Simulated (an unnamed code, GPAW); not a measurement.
## Energy-loss spectra of PtSeS (model structure) at finite momentum

What would EELS show for PtSeS (model structure) at finite q? The cell was made here by substitution or stacking, whether or not such a phase is known. The cell is first relaxed with the unnamed code.

Main program and level: GPAW 26.7.0; DFT, LDA, plane-wave PAW (GPAW data sets), scalar-relativistic, RPA, finite momentum transfer.

## 1. Starting point

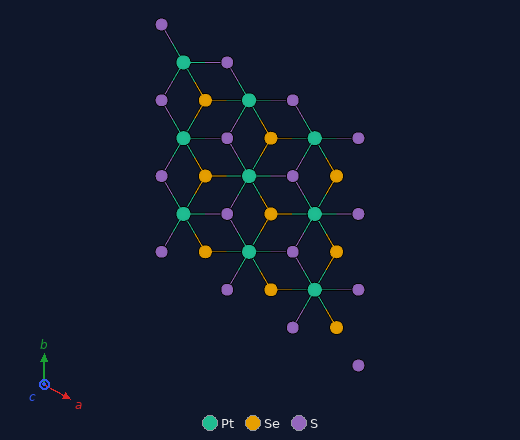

The cell as given, from above (platinum teal, selenium orange, sulfur purple). 3×3×1 cells are drawn. Bonds to atoms that aren't drawn are left out. Some periodic images of atoms are drawn too.

The cell holds 3 atoms: 1 Pt, 1 Se and 1 S. Its edges and angles: a = 3.590 Å, b = 3.590 Å, c = 28.680 Å, α = 90.0°, β = 90.0°, γ = 120.0°. The Se of the upper face replaced by S in a single layer of PtSe2. Vacuum lies along c. The height across the vacuum is the one that the program set for its solve, not the one typed.

## 2. Relaxation

Spectra hang on bond lengths, so the cell is first brought to its minimum.

This step: DFT, LDA, plane-wave PAW, default files, scalar-relativistic, relaxation (unnamed code).

Input file input.yaml:

```yaml
crystal:
  lattice:
    - [3.5902925469, 2.9e-09, 0.0]
    - [-1.795146276, 3.1092845512, 0.0]
    - [0.0, 0.0, 18.531]
  atoms:
    - { symbol: Pt, position: [0.3333333333, 0.6666666667, 0.5] }
    - { symbol: Se, position: [0.6666666667, 0.3333333333, 0.43416097] }
    - { symbol: S, position: [0.0, 0.0, 0.56583903] }
  periodic: [true, true, false]
kpoints:
  mp_grid: { grid: [7, 7, 1] }
scf:
  occupations: { method: fermi_dirac, width: 0.05 }
hamiltonian:
  xc: lda
output:
  forces: true
  stress: true
  write_density: true
  write_potential: true
  elf: true
  volumetric_format: npy
relax:
  f_tol: 0.02
  max_steps: 50
  cell: {}
```

Run with:

```bash
$ dft run input.yaml --threads 1 --pin off --max-ram 4096MiB --backend cpu --events-out ev --progress --plain --runs-dir out
```

Numbers of over 12 decimals in the logs are rounded to 6 here.

The program printed:

```text
[...]
F+E_penalty+E_count = -18498.78517228 eV   max|allowed force component| = 7.166e-3 eV/Å   (the final SCF, on the basis selected at the relaxed cell)
  cell:  # Å, volume = 320.0917 Å³
    - [3.589884, 2.9219105331700965e-9, 0]
    - [-1.794942, 3.108931, 0]
    - [0, 0, 28.680252]
  atoms:
    - { symbol: Pt, position: [0.333333, 0.666667, 0.324643] }
    - { symbol: Se, position: [0.666667, 0.333333, 0.278516] }
    - { symbol: S, position: [0, -1.4524132900275062e-19, 0.366028] }
[key lines of the parts left out:]
SCF converged after 8 iterations
Free energy (F): -18498.785172 eV
Fermi energy:    -5.345512 eV
P = ½ c Tr σ = 0.0031 N/m
```

Wall time 26 s (1 thread of Intel Xeon Platinum 8488C (Sapphire Rapids), shared host); peak memory 0.5 GiB.

With the open boundary the program solves in a cell lengthened to 28.7 Å along the normal; volumes below are of that cell.

Relaxation path:

```csv
step,energy less that of the first step (eV),largest force component (eV/Å),volume (Å³)
1,0.0000,1.3523,320.16
2,-0.0550,0.3636,320.46
3,-0.0612,0.1327,320.46
4,-0.0619,0.0070,320.09
5*,-0.0619,0.0072,320.09
```

Relaxation steps marked * repeat the geometry before them on a plane-wave basis chosen anew for their cell, so energy and pressure can jump there.

Forces are held to the 6 operations that the run works with; a distortion that breaks them can't arise in this run.

```
cell as run  before  after  change
      a (Å)   3.590  3.590  -0.0 %
      b (Å)   3.590  3.590  -0.0 %
```

The atoms that moved most (Å, along periodic axes as changes of fractional coordinates times the final cell, across vacuum about the mean position):

| atom | dx | dy | dz | length |
| --- | --- | --- | --- | --- |
| Se2 | 0.000 | 0.000 | -0.058 | 0.058 |
| Pt1 | 0.000 | 0.000 | 0.045 | 0.045 |
| S3 | 0.000 | 0.000 | 0.012 | 0.012 |

Final coordinates:

```
Pt Se S
1.0
     3.58988    0.00000    0.00000
    -1.79494    3.10893    0.00000
     0.00000    0.00000   28.68025
Pt Se S
1 1 1
Direct
  0.33333 0.66667 0.32464
  0.66667 0.33333 0.27852
  0.00000 0.00000 0.36603
```

The relaxation ends with a largest force component of 0.0072 eV/Å.

## 3. Ground state

The self-consistent density comes first; it also tells whether there is a gap, which decides the occupations and the need for a Drude term.

This step: DFT, LDA, plane-wave PAW (GPAW data sets), scalar-relativistic, ground state (GPAW 26.7.0).

The cell differs from the one that the last finished run ended in (c 28.680 → 18.531 Å).

Input file gs.py:

```python
from ase import Atoms
from ase.dft.bandgap import bandgap
from gpaw import GPAW, PW, FermiDirac

atoms = Atoms(['Pt', 'Se', 'S'],
              cell=[[3.589883910727, 0.000000002922, 0.000000000000],
                    [-1.794941957894, 3.108930661866, 0.000000000000],
                    [0.000000000000, 0.000000000000, 18.531000000000]],
              scaled_positions=[[0.333333333333, 0.666666666667, 0.503669689200],
                                [0.666666666667, 0.333333333333, 0.432279229500],
                                [0.000000000000, 1.000000000000, 0.567720770500]],
              pbc=[True, True, False])
atoms.calc = GPAW(mode=PW(450), xc='LDA', kpts={'size': (7, 7, 1), 'gamma': True},
                  occupations=FermiDirac(0.05), maxiter=150, txt='gs.txt')
print('energy (eV)', atoms.get_potential_energy())
print('Fermi level (eV)', atoms.calc.get_fermi_level())
print('valence electrons', atoms.calc.get_number_of_electrons())
print('gap (eV)', bandgap(atoms.calc, output=None)[0])
print('direct gap (eV)', bandgap(atoms.calc, direct=True, output=None)[0])
atoms.calc.write('gs.gpw')
```

Run with:

```bash
$ OMP_NUM_THREADS=1 python gs.py
```

The program printed:

```text
__  _  _
 | _ |_)|_||  |
 |__||  | ||/\| - 26.7.0

Versions:
  Python: 3.12.14
  ASE:    3.29.0
  Numpy:  2.5.5
  Scipy:  1.18.1
  Libxc:  7.0.0

Input parameters:
  mode=PW(ecut=450.000000),
  kpts=MonkhorstPack(size=(7, 7, 1), gamma=True),
  maxiter=150,
  occupations=Occupations(name='fermi-dirac', width=0.05, fixmagmom=False),
  xc=XC(name='LDA')

Diagonalizing LCAO Hamiltonian
Converting LCAO to pw mode

[...]
|         18 |         3.424 |     0.000 |
|         19 |         3.635 |     0.000 |

Gap: 1.618 eV
Transition (v -> c):
  (s=0, k=2, n=13, [0.29, -0.14, 0.00]) -> (s=0, k=6, n=14, [0.43, 0.29, 0.00])
Direct/indirect transitions are different
Direct gap: 1.807 eV
Transition at: (s=0, k=2, n=13, [0.29, -0.14, 0.00])
vacuum-level: 3.610  # V

--- standard output ---
energy (eV) -17.712095
Fermi level (eV) -1.748242
valence electrons 28.0
gap (eV) 1.618321
direct gap (eV) 1.806686
[key lines of the parts left out:]
Converged in 14 steps
Free energy:     -17.712095
dipole moment: (-6.047528, -9.792456, -0.057027)  # |e|*Ang
```

Read-outs, printed or worked out from the files:

- energy: -17.71 eV
- Fermi energy: -1.748 eV
- gap on the k-mesh: 1.618 eV
- direct gap on the mesh: 1.807 eV
- electrons: 28

There is a gap, 1.62 eV on this mesh (points off the mesh can give less).

## 4. Bands for the response

The response needs many more empty bands than the density does.

This step: DFT, LDA, plane-wave PAW (GPAW data sets), scalar-relativistic, bands at fixed density (GPAW 26.7.0).

Input file nscf.py:

```python
from ase.dft.bandgap import bandgap
from gpaw import GPAW, FermiDirac

calc = GPAW('gs.gpw').fixed_density(kpts={'size': (18, 18, 1), 'gamma': True}, nbands=56, convergence={'bands': 50},
                                    occupations=FermiDirac(0.001), txt='nscf.txt')
print('gap (eV)', bandgap(calc, output=None)[0])
print('direct gap (eV)', bandgap(calc, direct=True, output=None)[0])
print('top band over the Fermi level (eV)', min(calc.get_eigenvalues(kpt=k)[49] for k in range(len(calc.get_ibz_k_points()))) - calc.get_fermi_level())
calc.write('full.gpw', mode='all')
```

Run with:

```bash
$ OMP_NUM_THREADS=1 python nscf.py
```

The program printed:

```text
Diagonalizing LCAO Hamiltonian
Converting LCAO to pw mode
convergence criteria:
- Maximum integral of absolute [eigenst]ate change: 4e-08 eV^2 / valence electron
maximum number of iterations: 150

SCF iterations
|iter     |      energy | eigst |  dens |
|iter:   1||             | +3.45 |       |
|iter:   2||             | +2.04 |       |
|iter:   3||             | +1.10 |       |
[...]
|iter:  14||             | -6.84 |       |
|iter:  15||             | -7.32 |       |
|iter:  16||             | -7.73c|       |
SCF steps: 16
  __  _  _
 | _ |_)|_||  |
 |__||  | ||/\| - 26.7.0

Versions:
  Python: 3.12.14
  ASE:    3.29.0
  Numpy:  2.5.5
  Scipy:  1.18.1
  Libxc:  7.0.0

Input parameters:
  mode=PW(ecut=450.000000),
  convergence={'bands': 50},
  gpts=array([18, 18, 96]),
  kpts=MonkhorstPack(size=(18, 18, 1), gamma=True),
  maxiter=150,
  nbands=56,
  occupations=Occupations(name='fermi-dirac', width=0.001, fixmagmom=False),
  parallel={},
  xc=XC(name='LDA')

--- standard output ---
gap (eV) 1.502290
direct gap (eV) 1.606202
top band over the Fermi level (eV) 18.104823
```

This step gave:

```
gap on the k-mesh      : 1.502 eV
direct gap on the mesh : 1.606 eV
```

## 5. Loss at finite momentum

The inverse dielectric function at finite momentum is what electrons and inelastic X-rays measure.

This step: DFT, LDA, plane-wave PAW (GPAW data sets), scalar-relativistic, RPA, finite momentum transfer (GPAW 26.7.0).

Input file eels.py:

```python
import numpy as np
from gpaw.response.df import DielectricFunction

df = DielectricFunction('full.gpw', frequencies={'type': 'nonlinear', 'domega0': 0.03, 'omega2': 8},
                        ecut=50,
                        eta=0.05,
                        nbands=50,
                        truncation='2D',
                        txt='df.txt')
for i, q_c in enumerate([[0.0555555556, 0.0000000000, 0.0000000000], [0.1111111111, 0.0000000000, 0.0000000000], [0.2222222222, 0.0000000000, 0.0000000000], [0.3333333333, 0.0000000000, 0.0000000000], [0.5000000000, 0.0000000000, 0.0000000000]]):
    df.get_eels_spectrum(xc='RPA', q_c=np.array(q_c), filename=f'eels_{i}.csv')
```

Run with:

```bash
$ OMP_NUM_THREADS=1 python eels.py
```

The program printed:

```text
Using integrator: PointIntegrator
NonLinearFrequencyDescriptor(from 0.000 to 75.033 eV, 513 points)
Nonperiodic BCs:  [False False  True]
Using integrator: PointIntegrator
NonLinearFrequencyDescriptor(from 0.000 to 75.033 eV, 513 points)
Nonperiodic BCs:  [False False  True]

Calculating chi0 body with:
    Ground state adapter containing:
    Number of spins: 1
    Number of kpoints: 324
    Number of irreducible kpoints: 37
    Number of completely occupied states: 14
    Number of partially occupied states: 14

    Linear response parametrization:
    q_c: [0.0555555556, 0.0, 0.0]
    Number of frequency points: 513
    Planewave cutoff: 50.0
    Number of bands: 50
    Number of planewaves: 155
    Broadening (eta): 0.05

Integrating chi0 body.

Symmetries of q_c:
    Direct symmetries (Uq -> q): 2
    Indirect symmetries (TUq -> q): 0
In total 2 allowed symmetries.

171 groups of equivalent kpoints. 47.222222% reduction.

Integral kind: spectral function
```

This step gave:

```
centre of weight of the strongest loss peak in the window : 8.591 eV
```

The loss function −Im 1/ε(q,E) has structure finer than the step of the table below, so its rows give means over 2 eV, whole bins alone (the curve runs from 0 to 18.0 eV). Peaks (eV: height): q = 0.11 Å⁻¹ 4.7: 0.846, 8.6: 1.77, 13.3: 1.17; q = 0.22 Å⁻¹ 4.8: 0.351, 8.8: 0.796, 14.4: 0.822, 17.8: 0.824; q = 0.45 Å⁻¹ 8.9: 0.304; q = 0.67 Å⁻¹ 8.6: 0.182; q = 1.01 Å⁻¹ 4.1: 0.0580, 8.3: 0.138.

The momentum lies along (0.87, 0.50, 0.00); shown as far as the bands summed reach, 18 eV; for a sheet the height is as the program scales it. The loss function −Im 1/ε(q,E) by energy loss; means over each step:

| energy loss (eV) | q = 0.11 Å⁻¹ | q = 0.22 Å⁻¹ | q = 0.45 Å⁻¹ | q = 0.67 Å⁻¹ | q = 1.01 Å⁻¹ |
| --- | --- | --- | --- | --- | --- |
| 2 | 0.130 | 0.0471 | 0.0201 | 0.0136 | 0.0114 |
| 4 | 0.518 | 0.213 | 0.101 | 0.0672 | 0.0390 |
| 6 | 0.485 | 0.260 | 0.140 | 0.0849 | 0.0511 |
| 8 | 1.07 | 0.444 | 0.215 | 0.154 | 0.100 |
| 10 | 0.817 | 0.517 | 0.238 | 0.150 | 0.104 |
| 12 | 0.812 | 0.529 | 0.294 | 0.194 | 0.121 |
| 14 | 1.03 | 0.736 | 0.374 | 0.239 | 0.153 |
| 16 | 0.759 | 0.732 | 0.427 | 0.277 | 0.174 |

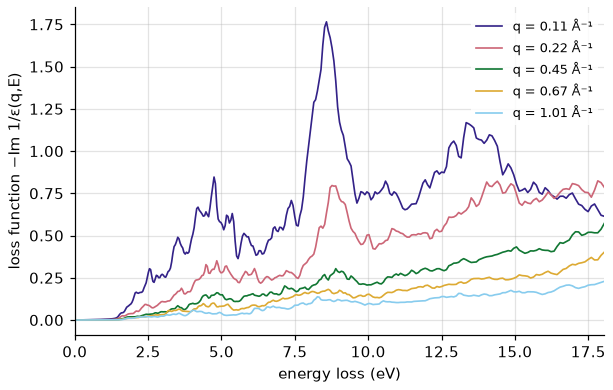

Loss function −Im 1/ε(q,E) against energy loss.

## 6. Results

| Property | Result |
| --- | --- |
| centre of weight of the strongest loss peak in the window (loss at finite momentum, q = 0.11 per Å) | 8.59 eV |

**Reading.** At q = 0.11 Å⁻¹ the loss function has distinct maxima near 4.8 eV, 8.6 eV, 10.6 eV and 13.4 eV. Heights and fine structure depend on the k-mesh and the broadening typed. Spin-orbit coupling is left out although heavy atoms are present. The window ends at 18 eV, and stronger loss can lie above it. Excitons are missing, and the LDA gap sets the onset of loss too low as a rule.

[Machine, clock and banner lines and Python warnings are left out of the logs.]

[Logs are printed without paths, hosts, clocks, repeated set-up lines and the standing remarks that a program may print on its own settings, such as how far it seeks lower states.]

[Hosts, paths, dates, database ids (printed as entryN), source tags and the programs' standing remarks are cut or masked in the printed files.]
